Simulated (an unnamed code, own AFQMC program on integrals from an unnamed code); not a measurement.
**AlNH+ (singlet): AFQMC on the coupled-cluster ladder, cc-pVDZ**

Aim: compute AlNH+ (singlet) with auxiliary-field quantum Monte Carlo on the same integrals as coupled cluster, and set the energies side by side.

Method: cc-pVDZ, frozen cores; program: unnamed code, Gaussian basis, and an in-house AFQMC program on its integrals; all values are calculated.

To be run: PBE (unrestricted); CCSD(T) on RHF; CCSDT(Q) on RHF; r2SCAN (unrestricted); PBE0 (unrestricted); CCSDTQ on RHF; B3LYP (unrestricted); CCSD(T) on RHF; CCSD(T) on RHF; wB97M-V (unrestricted); B2PLYP (unrestricted); PBE (unrestricted); r2SCAN (unrestricted); PBE0 (unrestricted); B3LYP (unrestricted); wB97M-V (unrestricted); B2PLYP (unrestricted); Phaseless AFQMC, CISD trial on RHF; Phaseless AFQMC, single-determinant trial on RHF; UHF; CCSD(T) on UHF; CCSDT(Q) on UHF; CCSDTQ on UHF; Phaseless AFQMC, CISD trial on UHF; Phaseless AFQMC, single-determinant trial on UHF.

4 further runs of the same task are left out: 4 that didn't finish. Runs told in other sessions of the task aren't counted.

## 1. What is computed

The geometry is a PBE0/def2-TZVP stationary point (not a proven minimum) of the parent state, kept for this charge and spin.

3 atoms, charge 1, spin multiplicity 1.

Atoms are counted from 1 here; the program's logs count them from 0.

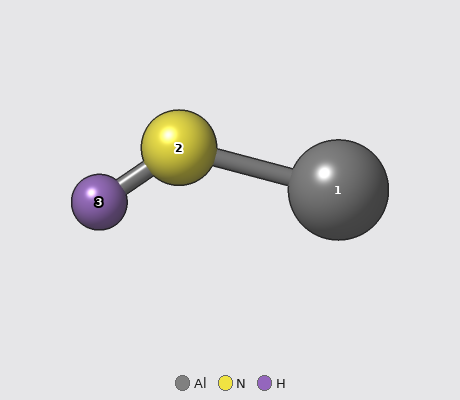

The geometry (aluminium grey, nitrogen yellow, hydrogen purple); atoms are numbered from 1 in the order of the file.

## 2. PBE (unrestricted)

Input file in.yaml:

```yaml
crystal:
  periodic: [false, false, false]
  atoms:
    - {symbol: Al, position_ang: [0.000000, 0.032676, 0.636525]}
    - {symbol: N, position_ang: [0.000000, -0.106661, -1.095305]}
    - {symbol: H, position_ang: [0.000000, 0.607486, -1.818390]}
basis:
  gaussian: {orbitals: cc-pVDZ}
total_charge: 1
magnetization: {spin_polarized: true, initial_magnetization: 0}
hamiltonian: {xc: {name: PBE}}
output: {orbitals: {seedname: orbitals}}
```

Started as:

```console
$ dft run in.yaml --threads 1 --pin off --events-out ev --progress --plain --max-ram 5632MiB --backend cpu
```

Output, shortened:

```text
Functional definition: PBE
  name "PBE"
  cite "Perdew, Burke & Ernzerhof, Phys. Rev. Lett. 77, 3865 (1996) doi:10.1103/PhysRevLett.77.3865"
  parent pbe
[...]
362 factors; integrals over basis functions are off by at most 1.2e-3 eV
[...]
mean field -8086.78263071 eV, -297.1837802605 hartree, gradient 4.0e-6 eV, S^2 0.977111; 16 other end points of the search recorded, 0 dependent functions left out
reference -8086.78266179 eV, -297.1837814025 hartree; 10, 10 occupied and 27, 27 virtual orbitals, 362 factors
Total energy: -8086.78266179 eV, -297.1837814025 hartree
```

Run time: 6 s. Hardware: 1 thread of AMD EPYC 7R13 (Zen 3), shared host; peak memory 1.6 GiB.

From the report: ⟨S²⟩ of the determinant 0.977 (pure singlet: 0.00). The determinant of PBE (⟨S²⟩ 0.98) is far from a pure spin state, so its energy mixes those of several spin states; that is harmless only where they are near-degenerate.

## 3. CCSD(T) on RHF

in.yaml: that of step 2 with these lines changed.

```diff
@@ -9,4 +9,3 @@
 total_charge: 1
-magnetization: {spin_polarized: true, initial_magnetization: 0}
-hamiltonian: {xc: {name: PBE}}
-output: {orbitals: {seedname: orbitals}}
+magnetization: {spin_polarized: false}
+correlation: {method: ccsd_t, electrons: outside_noble_gas, hamiltonian_folder: ham}
```

Started as:

```console
$ dft run in.yaml --threads 1 --pin off --events-out ev --progress --plain --max-ram 16896MiB --backend cuda --devices 0, --max-vram 18GiB
```

Output, shortened:

```text
Functional definition: HF
  name "HF"
  cite "Fock, Z. Phys. 61, 126 (1930) doi:10.1007/BF01340294"
  parent pbe
[...]
362 factors; integrals over basis functions are off by at most 1.2e-3 eV
[...]
mean field -8069.30073378 eV, -296.5413323979 hartree, gradient 3.0e-6 eV, S^2 0.000000; 8 other end points of the search recorded, 0 dependent functions left out; unrestricted orbitals would lower it
[...]
reference -8069.30073378 eV, -296.5413323979 hartree; 4, 4 occupied and 27, 27 virtual orbitals, 362 factors
second order -5.73352324 eV of doubles, -0.00000000 eV of singles
cycle   1  -6.64602340 eV  change   -9.4e-4 eV  update   3.4e-3
[...]
cycle  11  -6.65028879 eV  change    3.6e-6 eV  update   1.7e-6
perturbative correction -0.46566688 eV, -0.0171129422 hartree
Total energy: -8076.41668945 eV, -296.8028389453 hartree
```

It took 8.5 s on 1 × NVIDIA H100 80GB HBM3 with 1 thread of AMD EPYC 7R13 (Zen 3), shared host; peak host memory 1.6 GiB.

From the report: correlation -7.1160 eV; T1 0.077; largest double amplitude 0.33.

This run also writes the integrals to the folder ham.

## 4. CCSDT(Q) on RHF

in.yaml: that of step 3 with these lines changed.

```diff
@@ -10,2 +10,2 @@
 magnetization: {spin_polarized: false}
-correlation: {method: ccsd_t, electrons: outside_noble_gas, hamiltonian_folder: ham}
+correlation: {method: ccsdt_q, electrons: outside_noble_gas}
```

The command is unchanged.

Output, shortened:

```text
Functional definition: HF
  name "HF"
  cite "Fock, Z. Phys. 61, 126 (1930) doi:10.1007/BF01340294"
  parent pbe
[...]
681 factors; integrals over basis functions are off by at most 1.3e-7 eV
[...]
mean field -8069.30080555 eV, -296.5413350354 hartree, gradient 3.0e-6 eV, S^2 0.000000; 8 other end points of the search recorded, 0 dependent functions left out; unrestricted orbitals would lower it
[...]
reference -8069.30080555 eV, -296.5413350354 hartree; 4, 4 occupied and 27, 27 virtual orbitals, 681 factors
second order -5.73354623 eV of doubles, -0.00000000 eV of singles
cycle   1  -5.86982017 eV  change   -1.4e-1 eV  update   1.7e-1
[...]
cycle  24  -7.09774420 eV  change   -8.4e-9 eV  update   4.9e-7
perturbative correction -0.06535651 eV, -0.0024018076 hartree
Total energy: -8076.46390627 eV, -296.8045741315 hartree
```

Wall time 3.4 s (1 × NVIDIA H100 80GB HBM3 with 1 thread of AMD EPYC 7R13 (Zen 3), shared host); peak host memory 1.6 GiB.

From the report: correlation -7.1631 eV; T1 0.072; largest double amplitude 0.42.

## 5. r2SCAN (unrestricted)

in.yaml: that of step 4 with these lines changed.

```diff
@@ -9,3 +9,3 @@
 total_charge: 1
-magnetization: {spin_polarized: false}
-correlation: {method: ccsdt_q, electrons: outside_noble_gas}
+magnetization: {spin_polarized: true, initial_magnetization: 0}
+hamiltonian: {xc: {name: r2SCAN}}
```

Started as:

```console
$ dft run in.yaml --threads 1 --pin off --events-out ev --progress --plain --max-ram 5632MiB --backend cpu
```

Output, shortened:

```text
Functional definition: r2SCAN
  name "r2SCAN"
  cite "Furness, Kaplan, Ning, Perdew & Sun, J. Phys. Chem. Lett. 11, 8208 (2020) doi:10.1021/acs.jpclett.0c02405"
  cite "Furness, Kaplan, Ning, Perdew & Sun, J. Phys. Chem. Lett. 11, 9248 (2020) doi:10.1021/acs.jpclett.0c03077"
  parent r2scan
[...]
362 factors; integrals over basis functions are off by at most 1.2e-3 eV
[...]
mean field -8090.83268864 eV, -297.3326171443 hartree, gradient 1.8e-6 eV, S^2 1.007834; 8 other end points of the search recorded, 0 dependent functions left out
reference -8090.83270156 eV, -297.3326176188 hartree; 10, 10 occupied and 27, 27 virtual orbitals, 362 factors
Total energy: -8090.83270156 eV, -297.3326176188 hartree
```

Wall time 6.5 s (1 thread of AMD EPYC 7R13 (Zen 3), shared host); peak memory 1.6 GiB.

From the report: ⟨S²⟩ of the determinant 1.008 (pure singlet: 0.00). The determinant of r2SCAN (⟨S²⟩ 1.01) is far from a pure spin state, so its energy mixes those of several spin states; that is harmless only where they are near-degenerate.

## 6. PBE0 (unrestricted)

in.yaml: that of step 5 with these lines changed.

```diff
@@ -10,2 +10,3 @@
 magnetization: {spin_polarized: true, initial_magnetization: 0}
-hamiltonian: {xc: {name: r2SCAN}}
+hamiltonian: {xc: {name: PBE0}}
+output: {orbitals: {seedname: orbitals}}
```

Same command.

Output, shortened:

```text
Functional definition: PBE0
  name "PBE0"
  cite "Adamo & Barone, J. Chem. Phys. 110, 6158 (1999) doi:10.1063/1.478522"
  cite "Perdew, Burke & Ernzerhof, Phys. Rev. Lett. 77, 3865 (1996) doi:10.1103/PhysRevLett.77.3865"
  parent pbe
[...]
362 factors; integrals over basis functions are off by at most 1.2e-3 eV
[...]
mean field -8087.47543718 eV, -297.2092404284 hartree, gradient 3.0e-6 eV, S^2 1.006332; 6 other end points of the search recorded, 0 dependent functions left out
reference -8087.47546052 eV, -297.2092412862 hartree; 10, 10 occupied and 27, 27 virtual orbitals, 362 factors
Total energy: -8087.47546052 eV, -297.2092412862 hartree
```

Wall time 3.3 s (1 thread of AMD EPYC 7R13 (Zen 3), shared host); peak memory 1.6 GiB.

From the report: ⟨S²⟩ of the determinant 1.006 (pure singlet: 0.00). The determinant of PBE0 (⟨S²⟩ 1.01) is far from a pure spin state, so its energy mixes those of several spin states; that is harmless only where they are near-degenerate.

## 7. CCSDTQ on RHF

in.yaml: that of step 6 with these lines changed.

```diff
@@ -9,4 +9,3 @@
 total_charge: 1
-magnetization: {spin_polarized: true, initial_magnetization: 0}
-hamiltonian: {xc: {name: PBE0}}
-output: {orbitals: {seedname: orbitals}}
+magnetization: {spin_polarized: false}
+correlation: {method: ccsdtq, electrons: outside_noble_gas}
```

Started as:

```console
$ dft run in.yaml --threads 1 --pin off --events-out ev --progress --plain --max-ram 16896MiB --backend cuda --devices 0, --max-vram 18GiB
```

Output, shortened:

```text
Functional definition: HF
  name "HF"
  cite "Fock, Z. Phys. 61, 126 (1930) doi:10.1007/BF01340294"
  parent pbe
[...]
681 factors; integrals over basis functions are off by at most 1.3e-7 eV
[...]
mean field -8069.30080555 eV, -296.5413350354 hartree, gradient 3.0e-6 eV, S^2 0.000000; 8 other end points of the search recorded, 0 dependent functions left out; unrestricted orbitals would lower it
[...]
6 core orbitals not correlated: weight in the atoms' cores, before any rotation towards them, 1.000 or more for the frozen orbitals, at most 0.000 for the correlated occupied ones
reference -8069.30080555 eV, -296.5413350354 hartree; 4, 4 occupied and 27, 27 virtual orbitals, 681 factors
second order -5.73354623 eV of doubles, -0.00000000 eV of singles
cycle   1  -5.86982017 eV  change   -1.4e-1 eV  update   1.7e-1
[...]
cycle  25  -7.14025280 eV  change    2.9e-8 eV  update   6.8e-7
Total energy: -8076.44105835 eV, -296.8037344860 hartree
```

Wall time 4.1 s (1 × NVIDIA H100 80GB HBM3 with 1 thread of AMD EPYC 7R13 (Zen 3), shared host); peak host memory 1.6 GiB.

From the report: correlation -7.1403 eV; T1 0.072; largest double amplitude 0.43.

## 8. B3LYP (unrestricted)

in.yaml: that of step 7 with these lines changed.

```diff
@@ -9,3 +9,3 @@
 total_charge: 1
-magnetization: {spin_polarized: false}
-correlation: {method: ccsdtq, electrons: outside_noble_gas}
+magnetization: {spin_polarized: true, initial_magnetization: 0}
+hamiltonian: {xc: {name: B3LYP}}
```

Started as:

```console
$ dft run in.yaml --threads 1 --pin off --events-out ev --progress --plain --max-ram 5632MiB --backend cpu
```

Output, shortened:

```text
Functional definition: B3LYP
  name "B3LYP"
  cite "Stephens, Devlin, Chabalowski & Frisch, J. Phys. Chem. 98, 11623 (1994) doi:10.1021/j100096a001"
  cite "Becke, Phys. Rev. A 38, 3098 (1988) doi:10.1103/PhysRevA.38.3098"
  cite "Lee, Yang & Parr, Phys. Rev. B 37, 785 (1988) doi:10.1103/PhysRevB.37.785"
  cite "Vosko, Wilk & Nusair, Can. J. Phys. 58, 1200 (1980) doi:10.1139/p80-159"
[...]
362 factors; integrals over basis functions are off by at most 1.2e-3 eV
[...]
mean field -8092.87636339 eV, -297.4077208059 hartree, gradient 1.9e-6 eV, S^2 1.005237; 6 other end points of the search recorded, 0 dependent functions left out
reference -8092.87653803 eV, -297.4077272239 hartree; 10, 10 occupied and 27, 27 virtual orbitals, 362 factors
Total energy: -8092.87653803 eV, -297.4077272239 hartree
```

Run time: 3.1 s. Hardware: 1 thread of AMD EPYC 7R13 (Zen 3), shared host; peak memory 1.6 GiB.

From the report: ⟨S²⟩ of the determinant 1.005 (pure singlet: 0.00). The determinant of B3LYP (⟨S²⟩ 1.01) is far from a pure spin state, so its energy mixes those of several spin states; that is harmless only where they are near-degenerate.

## 9. CCSD(T) on RHF

in.yaml: that of step 8 with these lines changed.

```diff
@@ -7,5 +7,5 @@
 basis:
-  gaussian: {orbitals: cc-pVDZ}
+  gaussian: {orbitals: def2-TZVPP}
 total_charge: 1
-magnetization: {spin_polarized: true, initial_magnetization: 0}
-hamiltonian: {xc: {name: B3LYP}}
+magnetization: {spin_polarized: false}
+correlation: {method: ccsd_t, electrons: outside_noble_gas}
```

Started as:

```console
$ dft run in.yaml --threads 1 --pin off --events-out ev --progress --plain --max-ram 16896MiB --backend cuda --devices 0, --max-vram 18GiB
```

Output, shortened:

```text
Functional definition: HF
  name "HF"
  cite "Fock, Z. Phys. 61, 126 (1930) doi:10.1007/BF01340294"
  parent pbe
[...]
531 factors; integrals over basis functions are off by at most 9.4e-4 eV
[...]
mean field -8070.07433258 eV, -296.5697616294 hartree, gradient 2.2e-6 eV, S^2 0.000000; 7 other end points of the search recorded, 0 dependent functions left out; unrestricted orbitals would lower it
[...]
reference -8070.07433258 eV, -296.5697616294 hartree; 4, 4 occupied and 77, 77 virtual orbitals, 531 factors
second order -6.92773158 eV of doubles, -0.00000000 eV of singles
cycle   1  -7.68374044 eV  change   -1.1e-3 eV  update   3.7e-3
[...]
cycle  11  -7.68779438 eV  change    3.5e-6 eV  update   1.7e-6
perturbative correction -0.57930132 eV, -0.0212889309 hartree
Total energy: -8078.34142828 eV, -296.8735717927 hartree
```

It took 3.9 s on 1 × NVIDIA H100 80GB HBM3 with 1 thread of AMD EPYC 7R13 (Zen 3), shared host; peak host memory 1.6 GiB.

From the report: correlation -8.2671 eV; T1 0.075; largest double amplitude 0.31.

## 10. CCSD(T) on RHF

in.yaml: that of step 9 with these lines changed.

```diff
@@ -7,3 +7,3 @@
 basis:
-  gaussian: {orbitals: def2-TZVPP}
+  gaussian: {orbitals: "def2-QZVPP.json"}
 total_charge: 1
```

The command is unchanged.

Output, shortened:

```text
Functional definition: HF
  name "HF"
  cite "Fock, Z. Phys. 61, 126 (1930) doi:10.1007/BF01340294"
  parent pbe
[...]
940 factors; integrals over basis functions are off by at most 8.5e-4 eV
[...]
mean field -8070.32265981 eV, -296.5788874870 hartree, gradient 2.4e-6 eV, S^2 0.000000; 7 other end points of the search recorded, 0 dependent functions left out; unrestricted orbitals would lower it
[...]
reference -8070.32265981 eV, -296.5788874870 hartree; 4, 4 occupied and 147, 147 virtual orbitals, 940 factors
second order -7.38319356 eV of doubles, -0.00000000 eV of singles
cycle   1  -8.04349875 eV  change   -1.2e-3 eV  update   4.0e-3
[...]
cycle  12  -8.04791430 eV  change    2.0e-6 eV  update   9.5e-7
perturbative correction -0.61662879 eV, -0.0226606900 hartree
Total energy: -8078.98720290 eV, -296.8973035725 hartree
```

Wall time 5.5 s (1 × NVIDIA H100 80GB HBM3 with 1 thread of AMD EPYC 7R13 (Zen 3), shared host); peak host memory 1.6 GiB.

From the report: correlation -8.6645 eV; T1 0.076; largest double amplitude 0.31.

## 11. wB97M-V (unrestricted)

Input file in.yaml:

```yaml
crystal:
  periodic: [false, false, false]
  atoms:
    - {symbol: Al, position_ang: [0.000000, 0.032676, 0.636525]}
    - {symbol: N, position_ang: [0.000000, -0.106661, -1.095305]}
    - {symbol: H, position_ang: [0.000000, 0.607486, -1.818390]}
basis:
  gaussian: {orbitals: cc-pVDZ}
total_charge: 1
magnetization: {spin_polarized: true, initial_magnetization: 0}
hamiltonian: {xc: {name: wB97M-V}}
output: {orbitals: {seedname: orbitals}}
```

Started as:

```console
$ dft run in.yaml --threads 1 --pin off --events-out ev --progress --plain --max-ram 5632MiB --backend cpu
```

Output, shortened:

```text
Functional definition: wB97M-V
  name "wB97M-V"
  cite "Mardirossian & Head-Gordon, J. Chem. Phys. 144, 214110 (2016) doi:10.1063/1.4952647"
  cite "Becke, J. Chem. Phys. 107, 8554 (1997) doi:10.1063/1.475007"
  cite "Vydrov & Van Voorhis, J. Chem. Phys. 133, 244103 (2010) doi:10.1063/1.3521275"
  # Of w^i u^j: cxij and so on, Table III.
[...]
  gx(w, u) = 1 - cx + cx01*u + cx10*w
[...]
362 factors; integrals over basis functions are off by at most 1.2e-3 eV
116 factors; integrals over basis functions are off by at most 2.0e-5 eV
[...]
mean field -8091.38406512 eV, -297.3528798561 hartree, gradient 1.1e-6 eV, S^2 1.004216; 6 other end points of the search recorded, 0 dependent functions left out
reference -8091.38410054 eV, -297.3528811578 hartree; 10, 10 occupied and 27, 27 virtual orbitals, 362 factors
Total energy: -8091.38410054 eV, -297.3528811578 hartree
```

It took 12 s on 1 thread of AMD EPYC 7R13 (Zen 3), shared host; peak memory 1.6 GiB.

From the report: ⟨S²⟩ of the determinant 1.004 (pure singlet: 0.00). The determinant of wB97M-V (⟨S²⟩ 1.00) is far from a pure spin state, so its energy mixes those of several spin states; that is harmless only where they are near-degenerate.

[end of part 1 of 3]
